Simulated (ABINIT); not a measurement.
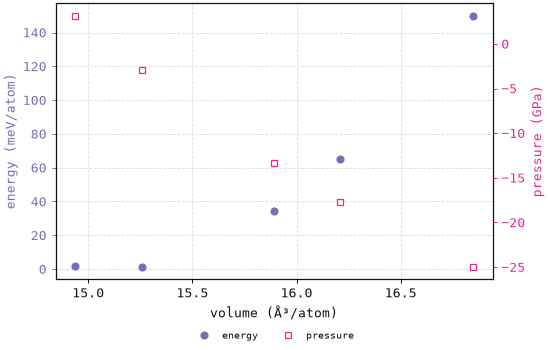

The plot gives the computed energy and pressure against volume for Mo, space group Im-3m (No. 229).

Cell as given: a = 2.743 Å, b = 2.743 Å, c = 2.743 Å, α = 109.47°, β = 109.47°, γ = 109.47°; 1 atom.

Method: plane-wave DFT, no spin polarisation; energies at scaled volumes of the given cell, shape and fractions fixed, counted from the fit's minimum, third-order Birch-Murnaghan fit (ABINIT 10.8.3). Level: revPBE with D3(BJ).

k mesh 12×12×12; occupations Fermi–Dirac; smearing width 0.05 eV; potentials JTH PAW PBE v2.0; wave cutoff 408.2 eV; program settings ecut fine grid 816.342 eV.

The points at volume 15.57 Å³/atom and 16.53 Å³/atom are left out of the plot. What values does the calculation give there?

| volume (Å³/atom) | energy (meV/atom) | pressure (GPa) |
| --- | --- | --- |
| 15.57 | 13 | −8.42 |
| 16.53 | 104 | −21.55 |

Keep in mind: pressures at fixed basis lie under the slope of the energies.

Run time: the revPBE+D3(BJ) equation of state behind this took 38 s of wall time on one thread of Arm Neoverse V1. Launch command: `abinit run.abi > log 2>&1`. The host was shared, so the time is rough.
